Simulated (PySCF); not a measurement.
# C₂H₆Cl₂Si: fields and orbitals, part 3 of 3

Aim: take C₂H₆Cl₂Si and analyse its density (charges, bond critical points, surface potential), see where an electron leaves and enters and measure its response to a uniform field.

PySCF 2.14.0; Gaussian basis, gas phase. Earlier steps stand in the parts before.

## (6) Response to an electric field (PBE/def2-tzvp)

Input file input.py:

```python
import numpy as np
from pyscf import gto, scf, dft
from pyscf.scf import atom_ks, atom_hf
from scipy.linalg import block_diag

def solve(mol, dm0=None, hcore=None):
    mf = (dft.UKS if mol.spin else dft.RKS)(mol, xc='pbe')
    mf.grids.level = 3
    mf = mf.density_fit(auxbasis='def2-universal-jkfit')
    mf.conv_tol, mf.max_cycle = 1e-8, 80
    if hcore is not None:
        mf.get_hcore = lambda *args: hcore
    mf.kernel(dm0)
    if not mf.converged:
        mf = mf.newton().run(mf.mo_coeff, mf.mo_occ, max_cycle=30)
    assert mf.converged, 'SCF not converged'
    return mf

mol = gto.M(atom='''
C     -0.00473    -1.36106    -1.58168
Si     0.00010    -0.30508    -0.00026
C      0.00540    -1.36275     1.57989
Cl    -1.64886     0.88468     0.00404
Cl     1.64840     0.88551    -0.00344
H     -0.88172    -1.99973    -1.62681
H     -0.01791    -0.73753    -2.47193
H      0.87229    -2.00323    -1.62736
H      0.01826    -0.74015     2.47081
H      0.88272    -2.00102     1.62434
H     -0.87127    -1.99752     1.63504
''', basis='def2-tzvp', charge=0, spin=0, verbose=4)
field = np.array([0.004, 0.0, 0.0])  # atomic units
mol.set_common_orig(mol.atom_charges() @ mol.atom_coords() / mol.atom_charges().sum())
mf = solve(mol)
out = dict(dm0=mf.make_rdm1(), d0=mf.dip_moment(unit='AU'), e0=mf.e_tot)
for name, sign in (('p', 1), ('m', -1)):
    h = mf.get_hcore() + sign * np.einsum('x,xij->ij', field, mol.intor('int1e_r'))
    mi = solve(mol, mf.make_rdm1(), h)
    out.update({'dm' + name: mi.make_rdm1(), 'd' + name: mi.dip_moment(unit='AU'), 'e' + name: mi.e_tot})
# spherically averaged free atoms, for the promolecule
atm = atom_ks.get_atm_nrks(mol, xc='pbe')
pro = block_diag(*[(atm[a[0]][2] * atm[a[0]][3]) @ atm[a[0]][2].T for a in mol._atom])
np.savez('result.npz', pro=pro, **out)
```

Run with:

```console
$ OMP_NUM_THREADS=1 python input.py
```

The program printed:

```text
[ENV] PYSCF_TMPDIR <dir>
[ENV] PYSCF_MAX_MEMORY 2200
[INPUT] verbose = 4
[INPUT] num. atoms = 11
[INPUT] num. electrons = 66
[INPUT] charge = 0
[INPUT] spin (= nelec alpha-beta = 2S) = 0
[INPUT] symmetry False subgroup None
[INPUT] Mole.unit = angstrom
[INPUT] Symbol           X                Y                Z      unit          X                Y                Z       unit  Magmom
[INPUT]  1 C     -0.004730000000  -1.361060000000  -1.581680000000 AA   -0.008938404569  -2.572030639101  -2.988942016702 Bohr   0.0
[INPUT]  2 Si     0.000100000000  -0.305080000000  -0.000260000000 AA    0.000188972612  -0.576517646082  -0.000491328792 Bohr   0.0
[INPUT]  3 C      0.005400000000  -1.362750000000   1.579890000000 AA    0.010204521073  -2.575224276251   2.985559406939 Bohr   0.0
[INPUT]  4 Cl    -1.648860000000   0.884680000000   0.004040000000 AA   -3.115893817750   1.671802907880   0.007634493543 Bohr   0.0
[INPUT]  5 Cl     1.648400000000   0.885510000000  -0.003440000000 AA    3.115024543733   1.673371380564  -0.006500657869 Bohr   0.0
[INPUT]  6 H     -0.881720000000  -1.999730000000  -1.626810000000 AA   -1.666209318552  -3.778942023076  -3.074225356704 Bohr   0.0
[INPUT]  7 H     -0.017910000000  -0.737530000000  -2.471930000000 AA   -0.033844994891  -1.393729708650  -4.671270699096 Bohr   0.0
[INPUT]  8 H      0.872290000000  -2.003230000000  -1.627360000000 AA    1.648389201197  -3.785556064512  -3.075264706072 Bohr   0.0
[INPUT]  9 H      0.018260000000  -0.740150000000   2.470810000000 AA    0.034506399035  -1.398680791097   4.669154205837 Bohr   0.0
[INPUT] 10 H      0.882720000000  -2.001020000000   1.624340000000 AA    1.668099044676  -3.781379769777   3.069557733176 Bohr   0.0
[INPUT] 11 H     -0.871270000000  -1.997520000000   1.635040000000 AA   -1.646461680550  -3.774765728341   3.089777802709 Bohr   0.0

nuclear repulsion = 363.831754505989
number of shells = 85
number of NR pGTOs = 329
number of NR cGTOs = 209
basis = def2-tzvp
ecp = {}

******** <class 'pyscf.df.df_jk.DFRKS'> ********
method = DFRKS
initial guess = minao
damping factor = 0
level_shift factor = 0
DIIS = <class 'pyscf.scf.diis.CDIIS'>
diis_start_cycle = 1
diis_space = 8
diis_damp = 0
SCF conv_tol = 1e-08
SCF conv_tol_grad = None
SCF max_cycles = 80
direct_scf = False
XC library pyscf.dft.libxc version 7.0.0
    S. Lehtola, C. Steigemann, M. J.T. Oliveira, and M. A.L. Marques.,  SoftwareX 7, 1–5 (2018)
XC functionals = pbe
    J. P. Perdew, K. Burke, and M. Ernzerhof.,  Phys. Rev. Lett. 77, 3865 (1996)
    J. P. Perdew, K. Burke, and M. Ernzerhof.,  Phys. Rev. Lett. 78, 1396 (1997)
    J. P. Perdew, K. Burke, and M. Ernzerhof.,  Phys. Rev. Lett. 77, 3865 (1996)
    J. P. Perdew, K. Burke, and M. Ernzerhof.,  Phys. Rev. Lett. 78, 1396 (1997)
radial grids:
    Treutler-Ahlrichs [JCP 102, 346 (1995); DOI:10.1063/1.469408] (M4) radial grids

becke partition: Becke, JCP 88, 2547 (1988); DOI:10.1063/1.454033
pruning grids: <function nwchem_prune at 0xf9bbb539f6a0>
grids dens level: 3
symmetrized grids: False
atomic radii adjust function: <function treutler_atomic_radii_adjust at 0xf9bbb53dc5e0>
small_rho_cutoff = 0
Set gradient conv threshold to 0.0001
Initial guess from minao.
tot grids = 144024
init E= -1289.42273346315
  HOMO = -0.334451067738215  LUMO = -0.0370923562089145  gap/eV = 8.09154
cycle= 1 E= -1289.1726503094  delta_E= 0.25  |g|= 0.654  |ddm|= 2.54
  HOMO = -0.199276707471153  LUMO = 0.0192442803609866  gap/eV = 5.94626
cycle= 2 E= -1289.0594990224  delta_E= 0.113  |g|= 0.917  |ddm|= 1.36
  HOMO = -0.262982675053503  LUMO = 0.0047636259273077  gap/eV = 7.28575
cycle= 3 E= -1289.27570694557  delta_E= -0.216  |g|= 0.0816  |ddm|= 0.846
  HOMO = -0.266584499162043  LUMO = -0.00255696149530352  gap/eV = 7.18456
cycle= 4 E= -1289.27722337984  delta_E= -0.00152  |g|= 0.0427  |ddm|= 0.132
  HOMO = -0.265798281368342  LUMO = -0.000472358704845813  gap/eV = 7.21989
cycle= 5 E= -1289.27759801485  delta_E= -0.000375  |g|= 0.00666  |ddm|= 0.0412
  HOMO = -0.265258847653907  LUMO = 0.0001133201317053  gap/eV = 7.22114
cycle= 6 E= -1289.27760529117  delta_E= -7.28e-06  |g|= 0.004  |ddm|= 0.00821
  HOMO = -0.26546014581496  LUMO = -0.000124301683259151  gap/eV = 7.22016
cycle= 7 E= -1289.27760976484  delta_E= -4.47e-06  |g|= 0.000479  |ddm|= 0.00324
  HOMO = -0.265439229721384  LUMO = -9.79304092594141e-05  gap/eV = 7.22030
cycle= 8 E= -1289.27760981842  delta_E= -5.36e-08  |g|= 0.000115  |ddm|= 0.000464
  HOMO = -0.265437425190236  LUMO = -9.92415071192493e-05  gap/eV = 7.22022
cycle= 9 E= -1289.27760982173  delta_E= -3.31e-09  |g|= 3.29e-05  |ddm|= 0.000123
  HOMO = -0.265442283483092  LUMO = -0.000103273721727151  gap/eV = 7.22024
Extra cycle  E= -1289.27760982165  delta_E= 8.44e-11  |g|= 3.76e-05  |ddm|= 7.61e-05
converged SCF energy = -1289.27760982165
Dipole moment(X, Y, Z, A.U.): -0.00028, -0.77697,  0.00127

******** <class 'pyscf.df.df_jk.DFRKS'> ********
method = DFRKS
initial guess = minao
damping factor = 0
level_shift factor = 0
DIIS = <class 'pyscf.scf.diis.CDIIS'>
diis_start_cycle = 1
diis_space = 8
diis_damp = 0
SCF conv_tol = 1e-08
SCF conv_tol_grad = None
SCF max_cycles = 80
direct_scf = False
XC library pyscf.dft.libxc version 7.0.0
    S. Lehtola, C. Steigemann, M. J.T. Oliveira, and M. A.L. Marques.,  SoftwareX 7, 1–5 (2018)
XC functionals = pbe
    J. P. Perdew, K. Burke, and M. Ernzerhof.,  Phys. Rev. Lett. 77, 3865 (1996)
    J. P. Perdew, K. Burke, and M. Ernzerhof.,  Phys. Rev. Lett. 78, 1396 (1997)
    J. P. Perdew, K. Burke, and M. Ernzerhof.,  Phys. Rev. Lett. 77, 3865 (1996)
    J. P. Perdew, K. Burke, and M. Ernzerhof.,  Phys. Rev. Lett. 78, 1396 (1997)
radial grids:
    Treutler-Ahlrichs [JCP 102, 346 (1995); DOI:10.1063/1.469408] (M4) radial grids

becke partition: Becke, JCP 88, 2547 (1988); DOI:10.1063/1.454033
pruning grids: <function nwchem_prune at 0xf9bbb539f6a0>
grids dens level: 3
symmetrized grids: False
atomic radii adjust function: <function treutler_atomic_radii_adjust at 0xf9bbb53dc5e0>
small_rho_cutoff = 0
Overwritten attributes  get_hcore  of <class 'pyscf.df.df_jk.DFRKS'>
Set gradient conv threshold to 0.0001
tot grids = 144024
init E= -1289.27760870081
  HOMO = -0.263172690041864  LUMO = -0.00104000669469526  gap/eV = 7.13299
cycle= 1 E= -1289.2776402502  delta_E= -3.15e-05  |g|= 0.0396  |ddm|= 0.161
  HOMO = -0.26553756817291  LUMO = -0.000292501358453406  gap/eV = 7.21769
cycle= 2 E= -1289.27710949402  delta_E= 0.000531  |g|= 0.0599  |ddm|= 0.12
  HOMO = -0.264779505659391  LUMO = -0.000629541037315884  gap/eV = 7.18789
cycle= 3 E= -1289.27820798461  delta_E= -0.0011  |g|= 0.00562  |ddm|= 0.0677
  HOMO = -0.264787647622461  LUMO = -0.00058132281715606  gap/eV = 7.18942
cycle= 4 E= -1289.27821539978  delta_E= -7.42e-06  |g|= 0.000897  |ddm|= 0.00558
  HOMO = -0.264782186134534  LUMO = -0.000618454697762699  gap/eV = 7.18826
cycle= 5 E= -1289.27821564154  delta_E= -2.42e-07  |g|= 0.000317  |ddm|= 0.00118
  HOMO = -0.26476612380537  LUMO = -0.00060379503836816  gap/eV = 7.18822
cycle= 6 E= -1289.2782156664  delta_E= -2.49e-08  |g|= 9.33e-05  |ddm|= 0.000301
  HOMO = -0.264770575320956  LUMO = -0.000607350910251103  gap/eV = 7.18825
cycle= 7 E= -1289.27821566866  delta_E= -2.26e-09  |g|= 1.97e-05  |ddm|= 8.21e-05
  HOMO = -0.264769711411852  LUMO = -0.000606003063713029  gap/eV = 7.18826
Extra cycle  E= -1289.27821566853  delta_E= 1.26e-10  |g|= 2.95e-05  |ddm|= 4.17e-05
converged SCF energy = -1289.27821566853
Dipole moment(X, Y, Z, A.U.):  0.30320, -0.77660,  0.00147

******** <class 'pyscf.df.df_jk.DFRKS'> ********
method = DFRKS
initial guess = minao
damping factor = 0
level_shift factor = 0
DIIS = <class 'pyscf.scf.diis.CDIIS'>
diis_start_cycle = 1
diis_space = 8
diis_damp = 0
SCF conv_tol = 1e-08
SCF conv_tol_grad = None
SCF max_cycles = 80
direct_scf = False
...
damping factor = 0
level_shift factor = 0
diis_start_cycle = 1
diis_space = 12
SCF conv_tol = 1e-09
SCF conv_tol_grad = None
SCF max_cycles = 50
direct_scf = True
direct_scf_tol = 1e-13
XC library pyscf.dft.libxc version 7.0.0
    S. Lehtola, C. Steigemann, M. J.T. Oliveira, and M. A.L. Marques.,  SoftwareX 7, 1–5 (2018)
XC functionals = pbe
    J. P. Perdew, K. Burke, and M. Ernzerhof.,  Phys. Rev. Lett. 77, 3865 (1996)
    J. P. Perdew, K. Burke, and M. Ernzerhof.,  Phys. Rev. Lett. 78, 1396 (1997)
    J. P. Perdew, K. Burke, and M. Ernzerhof.,  Phys. Rev. Lett. 77, 3865 (1996)
    J. P. Perdew, K. Burke, and M. Ernzerhof.,  Phys. Rev. Lett. 78, 1396 (1997)
radial grids:
    Treutler-Ahlrichs [JCP 102, 346 (1995); DOI:10.1063/1.469408] (M4) radial grids

becke partition: Becke, JCP 88, 2547 (1988); DOI:10.1063/1.454033
pruning grids: <function nwchem_prune at 0xf9bbb539f6a0>
grids dens level: 3
symmetrized grids: False
atomic radii adjust function: <function treutler_atomic_radii_adjust at 0xf9bbb53dc5e0>
User specified grid scheme (100, 434)
small_rho_cutoff = 0
Set gradient conv threshold to 3.16228e-05
tot grids = 24752
init E= 326.139505692562
cycle= 1 E= 326.113334188997  delta_E= -0.0262  |g|=    0  |ddm|= 0.673
cycle= 2 E= 326.105023255574  delta_E= -0.00831  |g|=    0  |ddm|= 0.448
cycle= 3 E= 326.086819468102  delta_E= -0.0182  |g|=    0  |ddm|= 0.228
cycle= 4 E= 326.086731335886  delta_E= -8.81e-05  |g|=    0  |ddm|= 0.0427
cycle= 5 E= 326.08657587014  delta_E= -0.000155  |g|=    0  |ddm|= 0.0212
cycle= 6 E= 326.086574965239  delta_E= -9.05e-07  |g|=    0  |ddm|= 0.00426
cycle= 7 E= 326.086573399661  delta_E= -1.57e-06  |g|=    0  |ddm|= 0.00213
cycle= 8 E= 326.086573390434  delta_E= -9.23e-09  |g|=    0  |ddm|= 0.00043
cycle= 9 E= 326.086573374505  delta_E= -1.59e-08  |g|=    0  |ddm|= 0.000215
cycle= 10 E= 326.086573374411  delta_E= -9.4e-11  |g|=    0  |ddm|= 4.34e-05
Extra cycle  E= 326.086573374351  delta_E= -5.98e-11  |g|=    0  |ddm|= 3.46e-05
Atomic HF for atom  C  converged. SCF energy = 326.086573374351

******** <class 'pyscf.scf.atom_ks.AtomSphAverageRKS'> ********
method = AtomSphAverageRKS
initial guess = vsap
damping factor = 0
level_shift factor = 0
diis_start_cycle = 1
diis_space = 12
SCF conv_tol = 1e-09
SCF conv_tol_grad = None
SCF max_cycles = 50
direct_scf = True
direct_scf_tol = 1e-13
XC library pyscf.dft.libxc version 7.0.0
    S. Lehtola, C. Steigemann, M. J.T. Oliveira, and M. A.L. Marques.,  SoftwareX 7, 1–5 (2018)
XC functionals = pbe
    J. P. Perdew, K. Burke, and M. Ernzerhof.,  Phys. Rev. Lett. 77, 3865 (1996)
    J. P. Perdew, K. Burke, and M. Ernzerhof.,  Phys. Rev. Lett. 78, 1396 (1997)
    J. P. Perdew, K. Burke, and M. Ernzerhof.,  Phys. Rev. Lett. 77, 3865 (1996)
    J. P. Perdew, K. Burke, and M. Ernzerhof.,  Phys. Rev. Lett. 78, 1396 (1997)
radial grids:
    Treutler-Ahlrichs [JCP 102, 346 (1995); DOI:10.1063/1.469408] (M4) radial grids

becke partition: Becke, JCP 88, 2547 (1988); DOI:10.1063/1.454033
pruning grids: <function nwchem_prune at 0xf9bbb539f6a0>
grids dens level: 3
symmetrized grids: False
atomic radii adjust function: <function treutler_atomic_radii_adjust at 0xf9bbb53dc5e0>
User specified grid scheme (100, 434)
small_rho_cutoff = 0
Set gradient conv threshold to 3.16228e-05
tot grids = 24008
init E= 74.646810709309
cycle= 1 E= 74.6415307466237  delta_E= -0.00528  |g|=    0  |ddm|= 0.247
cycle= 2 E= 74.6408477860247  delta_E= -0.000683  |g|=    0  |ddm|= 0.164
cycle= 3 E= 74.6403644009329  delta_E= -0.000483  |g|=    0  |ddm|= 0.0803
cycle= 4 E= 74.6403439933336  delta_E= -2.04e-05  |g|=    0  |ddm|= 0.0276
cycle= 5 E= 74.6403295815498  delta_E= -1.44e-05  |g|=    0  |ddm|= 0.0138
cycle= 6 E= 74.6403289789939  delta_E= -6.03e-07  |g|=    0  |ddm|= 0.00473
cycle= 7 E= 74.6403285540561  delta_E= -4.25e-07  |g|=    0  |ddm|= 0.00236
cycle= 8 E= 74.6403285362666  delta_E= -1.78e-08  |g|=    0  |ddm|= 0.000811
cycle= 9 E= 74.6403285237254  delta_E= -1.25e-08  |g|=    0  |ddm|= 0.000406
cycle= 10 E= 74.6403285232  delta_E= -5.25e-10  |g|=    0  |ddm|= 0.000139
Extra cycle  E= 74.6403285229732  delta_E= -2.27e-10  |g|=    0  |ddm|= 9.15e-05
Atomic HF for atom  Si  converged. SCF energy = 74.6403285229732

******** <class 'pyscf.scf.atom_ks.AtomSphAverageRKS'> ********
method = AtomSphAverageRKS
initial guess = vsap
damping factor = 0
level_shift factor = 0
diis_start_cycle = 1
diis_space = 12
SCF conv_tol = 1e-09
SCF conv_tol_grad = None
SCF max_cycles = 50
direct_scf = True
direct_scf_tol = 1e-13
XC library pyscf.dft.libxc version 7.0.0
    S. Lehtola, C. Steigemann, M. J.T. Oliveira, and M. A.L. Marques.,  SoftwareX 7, 1–5 (2018)
XC functionals = pbe
    J. P. Perdew, K. Burke, and M. Ernzerhof.,  Phys. Rev. Lett. 77, 3865 (1996)
    J. P. Perdew, K. Burke, and M. Ernzerhof.,  Phys. Rev. Lett. 78, 1396 (1997)
    J. P. Perdew, K. Burke, and M. Ernzerhof.,  Phys. Rev. Lett. 77, 3865 (1996)
    J. P. Perdew, K. Burke, and M. Ernzerhof.,  Phys. Rev. Lett. 78, 1396 (1997)
radial grids:
    Treutler-Ahlrichs [JCP 102, 346 (1995); DOI:10.1063/1.469408] (M4) radial grids

becke partition: Becke, JCP 88, 2547 (1988); DOI:10.1063/1.454033
pruning grids: <function nwchem_prune at 0xf9bbb539f6a0>
grids dens level: 3
symmetrized grids: False
atomic radii adjust function: <function treutler_atomic_radii_adjust at 0xf9bbb53dc5e0>
User specified grid scheme (100, 434)
small_rho_cutoff = 0
Set gradient conv threshold to 3.16228e-05
tot grids = 23744
init E= -96.1126611111097
cycle= 1 E= -96.1143326869365  delta_E= -0.00167  |g|=    0  |ddm|= 0.136
cycle= 2 E= -96.1144906524434  delta_E= -0.000158  |g|=    0  |ddm|= 0.0935
cycle= 3 E= -96.114915619015  delta_E= -0.000425  |g|=    0  |ddm|= 0.05
cycle= 4 E= -96.1149167869142  delta_E= -1.17e-06  |g|=    0  |ddm|= 0.00917
cycle= 5 E= -96.1149200856718  delta_E= -3.3e-06  |g|=    0  |ddm|= 0.00452
cycle= 6 E= -96.1149200929454  delta_E= -7.27e-09  |g|=    0  |ddm|= 0.000669
cycle= 7 E= -96.1149201140713  delta_E= -2.11e-08  |g|=    0  |ddm|= 0.000303
cycle= 8 E= -96.1149201140503  delta_E= 2.1e-11  |g|=    0  |ddm|= 3.73e-05
Extra cycle  E= -96.1149201140734  delta_E= -2.31e-11  |g|=    0  |ddm|= 4.04e-05
Atomic HF for atom  Cl  converged. SCF energy = -96.1149201140734

******** <class 'pyscf.scf.atom_ks.AtomSphAverageRKS'> ********
method = AtomSphAverageRKS
initial guess = vsap
damping factor = 0
level_shift factor = 0
diis_start_cycle = 1
diis_space = 12
SCF conv_tol = 1e-09
SCF conv_tol_grad = None
SCF max_cycles = 50
direct_scf = True
direct_scf_tol = 1e-13
XC library pyscf.dft.libxc version 7.0.0
    S. Lehtola, C. Steigemann, M. J.T. Oliveira, and M. A.L. Marques.,  SoftwareX 7, 1–5 (2018)
XC functionals = pbe
    J. P. Perdew, K. Burke, and M. Ernzerhof.,  Phys. Rev. Lett. 77, 3865 (1996)
    J. P. Perdew, K. Burke, and M. Ernzerhof.,  Phys. Rev. Lett. 78, 1396 (1997)
    J. P. Perdew, K. Burke, and M. Ernzerhof.,  Phys. Rev. Lett. 77, 3865 (1996)
    J. P. Perdew, K. Burke, and M. Ernzerhof.,  Phys. Rev. Lett. 78, 1396 (1997)
radial grids:
    Treutler-Ahlrichs [JCP 102, 346 (1995); DOI:10.1063/1.469408] (M4) radial grids

becke partition: Becke, JCP 88, 2547 (1988); DOI:10.1063/1.454033
pruning grids: <function nwchem_prune at 0xf9bbb539f6a0>
grids dens level: 3
symmetrized grids: False
atomic radii adjust function: <function treutler_atomic_radii_adjust at 0xf9bbb53dc5e0>
User specified grid scheme (100, 434)
small_rho_cutoff = 0
Set gradient conv threshold to 3.16228e-05
tot grids = 26240
init E= 363.387788106114
cycle= 1 E= 363.373786950049  delta_E= -0.014  |g|=    0  |ddm|= 0.335
cycle= 2 E= 363.373410568568  delta_E= -0.000376  |g|=    0  |ddm|= 0.0516
cycle= 3 E= 363.373396620136  delta_E= -1.39e-05  |g|=    0  |ddm|= 0.0102
cycle= 4 E= 363.373396122393  delta_E= -4.98e-07  |g|=    0  |ddm|= 0.00191
cycle= 5 E= 363.373396104494  delta_E= -1.79e-08  |g|=    0  |ddm|= 0.000363
cycle= 6 E= 363.373396103852  delta_E= -6.43e-10  |g|=    0  |ddm|= 6.87e-05
Extra cycle  E= 363.373396103828  delta_E= -2.31e-11  |g|=    0  |ddm|= 1.3e-05
Atomic HF for atom  H  converged. SCF energy = 363.373396103828
```

It took 2.6 min on 1 thread of Arm Neoverse N1, shared host; peak memory 0.73 GiB.

## (7) What the saved matrices give

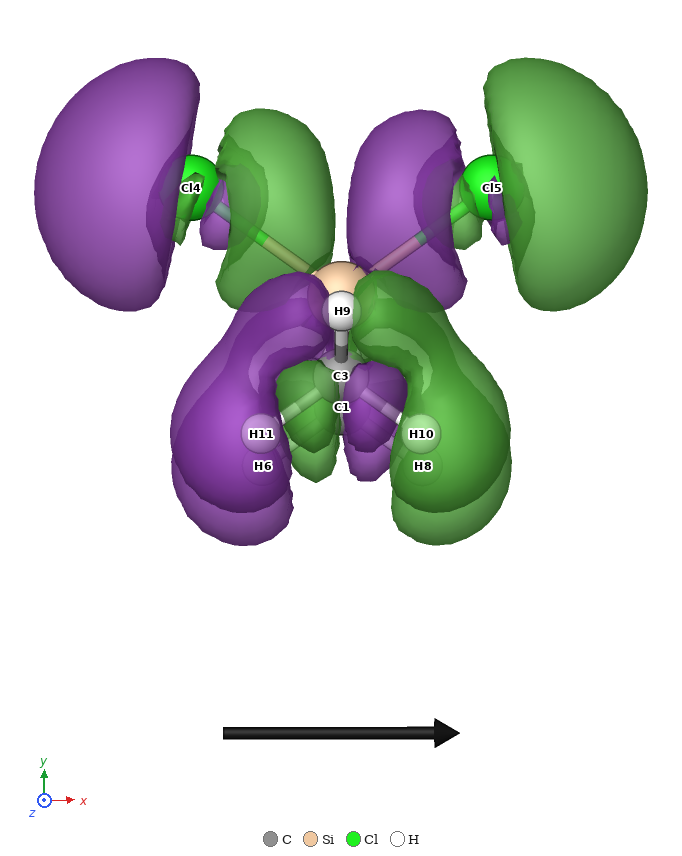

Change of the electron density in a uniform field of 0.21 V/Å along +x (arrow), surfaces at ±0.001 e/Å³ (purple: gain, green: loss).

*How large is the response?*

The induced dipole is 0.77 D (along the field); α along this axis, from the fields in both directions, is 76 bohr³ (11.2 Å³).

*Which atoms gain and lose the most charge?*

Electrons gather most on Cl4 (Hirshfeld charge changes by −0.018 e) and leave Cl5 most (+0.019 e); 0.067 electrons are displaced in all.

## (8) Results

What follows sums up all 3 parts.

| quantity | value |
| --- | --- |
| dipole moment (PBE/def2-tzvp) | 1.98 D |
| HOMO, LUMO (PBE/def2-tzvp) | -7.22, 0.00 eV |
| vertical ionisation energy (PBE/def2-tzvp) | 9.95 eV |
| polarisability along the field (PBE/def2-tzvp) | 75.9 bohr³ |

What this shows: At PBE/def2-tzvp: The highest Hirshfeld charge is on Si2 (+0.35 e), the lowest on C1 and C3 (−0.20 e). The ionisation energy from two SCF runs, 9.95 eV, lies 2.7 eV above −ε(HOMO) = 7.22 eV of the same level, PBE/def2-tzvp, since self-interaction lifts this functional's HOMO. The geometry was not optimised at these levels.
